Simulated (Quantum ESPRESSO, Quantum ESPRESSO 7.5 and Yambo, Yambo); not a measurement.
# CaS (Oldhamite): Bethe-Salpeter spectra with Yambo

How far does the k mesh set the exciton binding of CaS (Oldhamite)?

Program: Quantum ESPRESSO 7.5 and Yambo 5.3.0. Level of theory: PBE and many-body steps on it, plane waves. Results are calculated unless marked as measured.

The database entry behind the starting cell differs from later determinations by our own check (0.1 to 0.3 % short, probably kX units), so it need not match the best structure at ambient conditions.

### 1. The structure

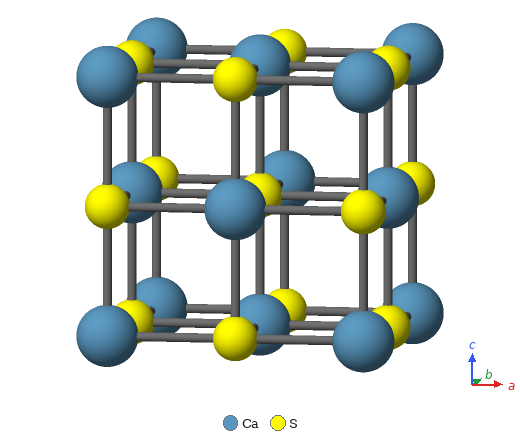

Start, viewed slightly off an axis; calcium blue, sulfur yellow. This picture shows the conventional cell, with its axes. Some periodic images of atoms are drawn too.

The cell and positions come from the Crystallography Open Database and are kept as given unless a step says otherwise.

### 2. Empty states on the mesh, 6×6×6 mesh, 199 bands

This step: Quantum ESPRESSO 7.5; DFT, PBE, plane waves, norm-conserving pseudopotentials.

The sums over transitions need many empty states on a uniform mesh; this step solves for them.

Input file pw.in:

```
&control
  calculation = 'nscf'
  prefix = 'x'
  outdir = 'o'
  pseudo_dir = 'pseudo'
/
&system
  ibrav = 0
  nat = 2
  ntyp = 2
  ecutwfc = 56.0
  nbnd = 199
  force_symmorphic = .true.
/
&electrons
  conv_thr = 1e-9
  electron_maxstep = 80
  diago_full_acc = .true.
  diago_thr_init = 5e-6
/
ATOMIC_SPECIES
  Ca 40.078 Ca.upf
  S 32.06 S.upf
CELL_PARAMETERS angstrom
  -0.0000000000 2.8430000000 2.8430000000
  2.8430000000 0.0000000000 2.8430000000
  2.8430000000 2.8430000000 0.0000000000
ATOMIC_POSITIONS crystal
  Ca 0.0000000000 0.0000000000 0.0000000000
  S 0.5000000000 0.5000000000 0.5000000000
K_POINTS automatic
  6 6 6 0 0 0
```

Command:

```
> OMP_NUM_THREADS=1 mpirun -n 4 pw.x -nk 4 -in pw.in > pw.out
```

What it wrote:

```text
Program PWSCF v.7.5 starts

     This program is part of the open-source Quantum ESPRESSO suite
     for quantum simulation of materials; please cite
         "P. Giannozzi et al., J. Phys.:Condens. Matter 21 395502 (2009);
         "P. Giannozzi et al., J. Phys.:Condens. Matter 29 465901 (2017);
         "P. Giannozzi et al., J. Chem. Phys. 152 154105 (2020);
     in publications or presentations arising from this work. More details at

     Atomic positions and unit cell read from directory:
     o/x.save/

     Message from routine setup:
[...]
70.1346  70.1346  70.5279  71.8188  71.8188  72.6968  74.1478  74.4450
     [... 13 further rows ...]
   138.1600 138.1600 138.4043 138.9754 140.4858 140.4858 140.5435 141.0228
   141.8771 141.8771 142.7779 142.7779 143.3869 145.1801 146.0883

          k =-0.3536-0.3536 0.3536 (  2186 PWs)   bands (ev):

     [... further k-points ...]

     highest occupied, lowest unoccupied level (ev):     6.0894    8.4427

     XML data file, pseudopotentials, collected wavefunctions

=------------------------------------------------------------------------------=
   JOB DONE.
=------------------------------------------------------------------------------=
```

Elapsed: 13 s, on 4 MPI ranks of AMD EPYC 7R43, shared host; peak memory 0.39 GiB.

This step gave:

```
gap                                                           : 2.353 eV
k of the valence top                                          : 0, 0, 0
k of the conduction bottom                                    : 0, -0.5, -0.5
least direct gap                                              : 3.162 eV
k points computed                                             : 16
lowest point of the top converged band, above the valence top : 136.4344 eV
```

On this mesh the gap is 2.353 eV.

The density comes from a self-consistent run that is not shown.

### 3. Conversion and set-up

This step: Yambo 5.3.0; conversion and set-up on PBE, plane waves, norm-conserving pseudopotentials.

The states are converted to the many-body program's format and the q mesh is built.

Command:

```
> (cd o/x.save; p2y > p2y.log; mv SAVE ../..); yambo > setup.log
```

What it wrote:

```text
 Yambo, version 5.3.0

 [02] CORE Variables Setup
 =========================

  [02.01] Unit cells
  ==================

  Cell kind             :  FCC
  Atoms in the cell     :  Ca  S
  number of Ca atoms    :  1
  number of S  atoms    :  1

  List of atomic masses
  Mass of Ca    :  40.07800
  Mass of S     :  32.06000

  List of atomic coordinates    : [cc]
  Ca1       :  0.000000  0.000000  0.000000  order 1
  S1       :  5.372491  5.372491  5.372491  order 2

  Alat factors          :  5.372491  5.372491  5.372491 [a.u.]
  Direct lattice volume :  310.1396 [a.u.]
[...]
Q [ 1]         [rlu]:  0.000000  0.000000  0.000000
 Q [ 2]         [rlu]:  0.20251E-16  0.63732E-17  0.16667
 Q [ 3]         [rlu]:  0.40502E-16  0.12746E-16  0.33333
[...]
Q [ 8]         [rlu]:  0.86360E-17  0.16667     -0.33333
 Q [ 9]         [rlu]: -0.12746E-16  0.16667     -0.16667
 Q [10]         [rlu]:  0.58756E-16  0.33333      0.33333
     [... 4 further rows ...]
 Q [15]         [rlu]:  0.166667  0.333333 -0.333333
 Q [16]         [rlu]:  0.166667 -0.500000 -0.333333

  [03.01] X indexes
  =================

   [03.01.01] Sigma indexes
   ========================

 [06] Game Over & Game summary
```

### 4. Screening and self-energy, 6×6×6 mesh, 199 bands, screening to 210.9 eV

G0W0 replaces the xc potential by the self-energy, built once from these orbitals. Only a window of levels is corrected, while the sums run over the empty bands that the input names.

This step: G0W0 on PBE, plane waves, norm-conserving pseudopotentials.

Input file gw1.in:

```
HF_and_locXC
gw0
dyson
ppa
em1d
rim_cut
RandQpts= 1000000
RandGvec= 1 RL
EXXRLvcs= 56 Ry
VXCRLvcs= 224 Ry
Chimod= "HARTREE"
% BndsRnXp
 1 | 199 |
%
NGsBlkXp= 15.5 Ry
% LongDrXp
 1 | 1 | 1 |
%
% GbndRnge
 1 | 199 |
%
DysSolver= "n"
ExtendOut
PPAPntXp= 27.21138 eV
% QPkrange
 1 | 1 | 7 | 10 |
 13 | 13 | 7 | 10 |
%
```

Command:

```
> OMP_NUM_THREADS=1 mpirun -n 4 yambo -F gw1.in -J gw1 -C gw1 > gw1.log
```

What it wrote:

```text
 Yambo, version 5.3.0

 [02] CORE Variables Setup
 =========================

  [... cell, symmetries and grids as in the set-up ...]

  [02.05] Energies & Occupations
  ==============================

  [X] === General ===
  [X] Electronic Temperature                        :  0.000000  0.000000 [eV K]
  [X] Bosonic    Temperature                        :  0.000000  0.000000 [eV K]
  [X] Finite Temperature mode                       : no
  [X] El. density                                   :  0.34814E+24 [cm-3]
[...]
QP @ state[ 1 ] b range                          :   7  10
   QP @ state[ 2 ] K range                          :  13  13
   QP @ state[ 2 ] b range                          :   7  10
   GF energies kind                                 : Perdew, Burke & Ernzerhof(X)+Perdew, Burke & Ernzerhof(C)
   GF WF`s kind                                     : Perdew, Burke & Ernzerhof(X)+Perdew, Burke & Ernzerhof(C)
   Xs energies kind                                 : Perdew, Burke & Ernzerhof(X)+Perdew, Burke & Ernzerhof(C)
   Xs WF`s kind                                     : Perdew, Burke & Ernzerhof(X)+Perdew, Burke & Ernzerhof(C)

 [11] Game Over & Game summary
```

This step gave:

```yaml
g0w0_gap_on_the_points_computed: 4.296 eV
starting_gap_on_the_mesh: 2.353 eV
k_of_the_valence_top: 0, 0, 0
k_of_the_conduction_bottom: 0, -0.5, -0.5
least_direct_g0w0_gap_on_the_computed_points: 5.191 eV
```

The gap on the mesh goes from 2.35 eV to 4.30 eV, a correction of +1.94 eV.

The gap opens by 1.942 eV; the next steps shift the empty bands rigidly by 2.029 eV, the correction at the start's least direct gap.

### 5. Excitons

Optical absorption needs the electron-hole interaction, solved here in a basis of vertical transitions on the mesh.

This step: Bethe-Salpeter equation on PBE with a scissors shift, plane waves, norm-conserving pseudopotentials.

Input file bse3.in:

```
optics
bss
bse
em1s
dipoles
rim_cut
RandQpts= 1000000
RandGvec= 1 RL
Chimod= "HARTREE"
BSKmod= "SEX"
BSEmod= "resonant"
BSSmod= "d"
BSENGexx= 30 Ry
BSENGBlk= 6 Ry
% BSEQptR
 1 | 1 |
%
% BSEBands
 6 | 14 |
%
% BEnRange
 0 | 10 | eV
%
% BDmRange
 0.1 | 0.1 | eV
%
BEnSteps= 101
% BLongDir
 1 | 0 | 0 |
%
% BndsRnXs
 1 | 97 |
%
NGsBlkXs= 6 Ry
% LongDrXs
 1 | 1 | 1 |
%
% KfnQP_E
 2.029 | 1.0 | 1.0 |
%
WRbsWF
```

Command:

```
> OMP_NUM_THREADS=1 mpirun -n 4 yambo -F bse3.in -J bse3 -C bse3 > bse3.log
```

What it wrote:

```text
 Yambo, version 5.3.0

 [02] CORE Variables Setup
 =========================

  [... cell, symmetries and grids as in the set-up ...]

  [02.05] Energies & Occupations
  ==============================

  [X] === General ===
  [X] Electronic Temperature                        :  0.000000  0.000000 [eV K]
  [X] Bosonic    Temperature                        :  0.000000  0.000000 [eV K]
  [X] Finite Temperature mode                       : no
  [X] El. density                                   :  0.34814E+24 [cm-3]
  [X] Fermi Level                                   :  6.089354 [eV]

  [X] === Gaps and Widths ===
  [X] Conduction Band Min                           :  2.353334 [eV]
  [X] Valence Band Max                              :  0.000000 [eV]
  [X] Filled Bands                                  :   8
  [X] Empty Bands                                   :    9  199
  [X] Direct Gap                                    :  3.162367 [eV]
  [X] Direct Gap localized at k                     :  13
  [X] Indirect Gap                                  :  2.353334 [eV]
  [X] Indirect Gap between kpts                     :   1  13
  [X] Last valence band width                       :  1.385101 [eV]
  [X] 1st conduction band width                     :  2.871780 [eV]

 [03] Transferred momenta grid and indexing
 ==========================================

 [BZ sampling] Q-grid is User defined and/or read from the database

 IBZ Q-points                                      :  16
 BZ  Q-points                                      :  216

 K/Q-points units:
 rlu = crystal or reduced units; cc = cartesian coordinates; iku = interal k-units

 Q [ 1]         [rlu]:  0.000000  0.000000  0.000000
 Q [ 2]         [rlu]:  0.20251E-16  0.63732E-17  0.16667
 Q [ 3]         [rlu]:  0.40502E-16  0.12746E-16  0.33333
 Q [ 4]         [rlu]:  0.86360E-17  0.86360E-17 -0.50000
 Q [ 5]         [rlu]:  0.29378E-16  0.16667      0.16667
 Q [ 6]         [rlu]:  0.24274E-16  0.16667      0.33333
 Q [ 7]         [rlu]:  0.47005E-17  0.16667      0.50000
 Q [ 8]         [rlu]:  0.86360E-17  0.16667     -0.33333
 Q [ 9]         [rlu]: -0.12746E-16  0.16667     -0.16667
 Q [10]         [rlu]:  0.58756E-16  0.33333      0.33333
     [... 4 further rows ...]
 Q [15]         [rlu]:  0.166667  0.333333 -0.333333
 Q [16]         [rlu]:  0.166667 -0.500000 -0.333333

  [03.01] X + BSE indexes
  =======================

   [03.01.01] Sigma indexes
   ========================

 [04] Coloumb potential Random Integration (RIM)
 ===============================================

  [04.01] RIM initialization
  ==========================

  * Diagonal components only detected *

  8 x (sBL volume)        :  0.029622 [a.u.]
  sBZ random points       :  1000000
  Points outside the sBZ  :   7999624
  RL volume               :  0.799802 [a.u.]
  Integrated volume       :  0.799839 [a.u.]

  [04.02] RIM integrals
  =====================

  Gamma point sphere radius             :  0.056125 [a.u.]
  Points outside the sphere             :   799635
  [Int_sBZ(q=0) 1/q^2]*(Vol_sBZ)^(-1/3) =:  7.763403
                                 should be <:  7.795600

  Summary of Coulomb integrals for non-metallic bands |Q|[au] RIM/Bare

  Q [1] 0.100000E-4 0.995870 * Q [2] 0.168804 1.063761
  Q [5] 0.194918 1.062979 * Q [9] 0.275656 1.026387
  Q [6] 0.323236 1.018651 * Q [3] 0.337609 1.016124
  Q [10] 0.389837 1.013120 * Q [8] 0.424815 1.010916
  Q [14] 0.435851 1.010043 * Q [7] 0.477451 1.008142
  Q [11] 0.506413 1.007445 * Q [4] 0.506413 1.007625
  Q [12] 0.551313 1.006547 * Q [15] 0.576576 1.006011
  Q [13] 0.584755 1.005754 * Q [16] 0.616386 1.005109

 [WARNING] [Xs] User bands 1-97 break level degeneracy

 [05] External/Internal QP corrections
 =====================================

 [QP_apply] Action to be applied: USER defined scissor

  [05.01]  QP corrections report
  ==============================

  [K+QP] === General ===
  [K+QP] Electronic Temperature                     :  0.000000  0.000000 [eV K]
[...]
[K+QP] Valence Band Max                           :  0.000000 [eV]
  [K+QP] Filled Bands                               :   8
  [K+QP] Empty Bands                                :    9  199
  [K+QP] Direct Gap                                 :  5.191367 [eV]
  [K+QP] Direct Gap localized at k                  :  13
  [K+QP] Indirect Gap                               :  4.382334 [eV]
  [K+QP] Indirect Gap between kpts                  :   1  13
  [K+QP] Last valence band width                    :  1.385101 [eV]
  [K+QP] 1st conduction band width                  :  2.871780 [eV]

  [coarse-grid] Minimum Bare Gap        [ev]:  2.353334
  [coarse-grid] Minimum Gap Correction  [ev]:  2.029000

  Eqp @ K [ 1]
   -39.214      -20.188      -20.188      -20.188      -11.335     -0.27454E-10 -0.13671E-10   0.0000
    6.19174   6.19174   6.19174   6.21165   6.78365   6.78365  12.89870  15.07529
  Eqp @ K [ 2]
  -39.21207 -20.23170 -20.19164 -20.19164 -11.14856  -1.04481  -0.36830  -0.36830
    6.20697   6.58094   6.58094   7.43608   7.48542   7.48542  12.90017  14.36958
  Eqp @ K [ 3]
  -39.20623 -20.31608 -20.19823 -20.19823 -10.74388  -2.49502  -0.93025  -0.93025
    6.57089   7.51207   7.51207   8.71953   9.00127   9.00127  12.29403  12.38992
  Eqp @ K [ 4]
[...]
Eqp @ K [ 5]
[...]
Eqp @ K [ 6]
[...]
Eqp @ K [ 7]
[...]
Eqp @ K [ 8]
[...]
Eqp @ K [ 9]
[...]
5.97535   7.73020   8.23024   8.39331   8.93446  10.36675  10.84114  12.33730
    6.92911   7.05317   8.52062   8.65389   8.69493  10.70302  11.37761  12.37186
    5.70036   7.93725   7.94090   8.56444   8.82889   9.90009  12.03202  12.84498

 [06] Dipoles
 ============

  [06.01] Setup: observables and procedures
  =========================================

  [WARNING] [r,Vnl^pseudo] included in position and velocity dipoles.

  [WARNING] In case H contains other non local terms, these are neglected

 [07] Static Dielectric Matrix
 =============================

 [WR./bse3//ndb.em1s]------------------------------------------------------------
  Brillouin Zone Q/K grids (IBZ/BZ)                :   16  216   16  216
  RL vectors                                       :  2891 [WF]
  Coulomb cutoff potential                         : none
  Electronic Temperature                           :  0.000000 [K]
  Bosonic    Temperature                           :  0.000000 [K]
  Static diel. fun.  energies                      : Perdew, Burke & Ernzerhof(X)+Perdew, Burke & Ernzerhof(C)
  wavefunctions                                    : Perdew, Burke & Ernzerhof(X)+Perdew, Burke & Ernzerhof(C)
  Global Gauge                                     : length
  X matrix size                                    :   89
  X band range                                     :    1   97
  X e/h energy range                               : -1.000000 -1.000000 [eV]
  X Time ordering                                  : T
  X Hxc Kernel                                     : HARTREE
  X Drude frequency                                :  0.000000  0.000000
  X poles                                          :  100.0000 [o/o]
  RL vectors in the sum                            :  2891
  [r,Vnl] included                                 : yes
  Field direction                                  :  0.577350E-5  0.577350E-5  0.577350E-5
  BZ energy Double Grid                            : no
  BZ energy DbGd points                            : 0
  BZ Q point size factor                           : -1.000000
  X Optical Averaged directions                    : none

 [08] Bethe Salpeter Equation driver
 ===================================

  [08.01] Bethe Salpeter Equation @q1
  ===================================

   [08.01.01] Transition pre-analysis @q1
   ======================================

   [08.01.02] Transition Groups build-up @q1
   =========================================

   [BSK] Transition groups (total):   32
   [BSK] Size (resonant):   3888
   [BSK]         (total):   3888
   [BSK] N. of matrices :  1

   [08.01.03] Loading Dipoles @q1
   ==============================

   [08.01.04] Independent Particles properties @q1
   ===============================================

   ==========================================================

   [BSE] Exchange components :   893
   [BSE] Correlation components :    89   459

    [08.01.05.01] Screened interaction header I/O
    =============================================

    [08.01.05.02] Main kernel loop
    ==============================

    [08.01.05.03] Wave-Function Phases
    ==================================

    [BSE] WF phases found       :  65.33565 [o/o]

   [08.01.06] BSE solver(s) @q1
   ============================

   [08.01.07] Diago Solver @q1
   ===========================

 [11] Game Over & Game summary
```

Numbers from this step:

* transitions in the window: 3888
* direct gap of the transition levels: 5.191 eV
* lowest state: 4.791 eV
* first strong exciton (over a fiftieth of the strongest listed): 4.806 eV
* binding of the lowest state below the direct gap: 0.4004 eV
* Coulomb term of one mesh cell: 0.4040 eV

The binding is 0.99 times the screened Coulomb term of one mesh cell (0.40 eV), so it is not shown settled.

The lowest state lies at 4.791 eV, 0.400 eV under the direct gap.

Lines within 3 meV are set at the lowest of them, and the highest group, which the list may cut short, is left out; lines within 3 meV are set at the lowest of them, and the highest group, which the list may cut short, is left out. Exciton lines, with heights relative to the strongest:

| position (eV) | lines merged | strength, relative |
| --- | --- | --- |
| 4.791 | 3 | 0.0 |
| 4.806 | 3 | 100 |
| 5.042 | 3 | 0.0 |
| 5.054 | 3 | 71 |
| 5.069 | 3 | 0.0 |
| 5.074 | 3 | 0.0 |

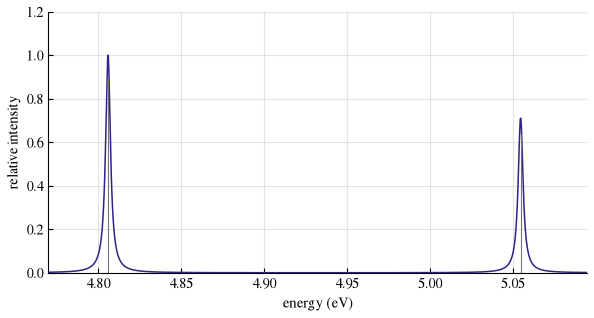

The exciton spectrum, broadened with Lorentzians of width 0.0035 eV; bars mark the lines.

The ε₂ has structure finer than the step of the table below, so its rows give means over 1 eV, whole bins alone (the curve runs from 0 to 10 eV). Peaks (eV: height): BSE 4.8: 7.86, 5.5: 11.5, 6.7: 12.5, 7.1: 9.70, 7.4: 9.13, 7.8: 8.58, 8.4: 5.78; no electron-hole interaction 6.0: 6.68, 6.4: 7.50, 7.1: 7.72, 7.9: 7.59, 8.4: 12.4, 8.9: 7.23, 9.6: 7.19.

Field along x; broadening 0.1 eV; transition window only. Limits: finite bands, cutoff and mesh; exciton not shown settled in the k mesh. The ε₂ by photon energy; means over each step:

| photon energy (eV) | BSE | no electron-hole interaction |
| --- | --- | --- |
| 1 | 0.0358 | 0.0249 |
| 2 | 0.0560 | 0.0356 |
| 3 | 0.105 | 0.0567 |
| 4 | 0.375 | 0.116 |
| 5 | 4.92 | 1.33 |
| 6 | 6.93 | 4.44 |
| 7 | 8.73 | 5.31 |
| 8 | 6.02 | 8.23 |
| 9 | 3.95 | 5.95 |

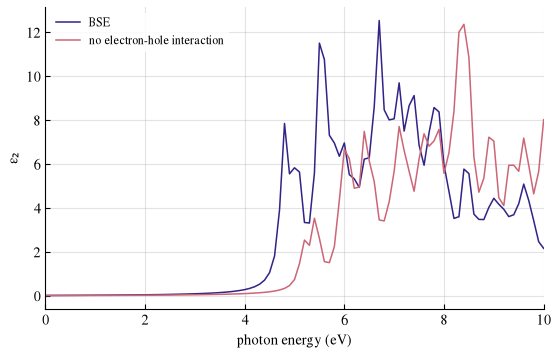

ε₂, plotted against photon energy.

[end of part 1 of 3]

[Paths, hosts, dates, memory and timing lines, banners, echoed tables and standing remarks are left out of the program output.]

[Logs are printed without paths, hosts, clocks, repeated set-up lines and the standing remarks that a program may print on its own settings, such as how far it seeks lower states.]

[Runs of the session that timed out or met a known fault of the program may be left out.]

[Hosts, paths, dates, database ids (printed as entryN), source tags and the programs' standing remarks are cut or masked in the printed files.]
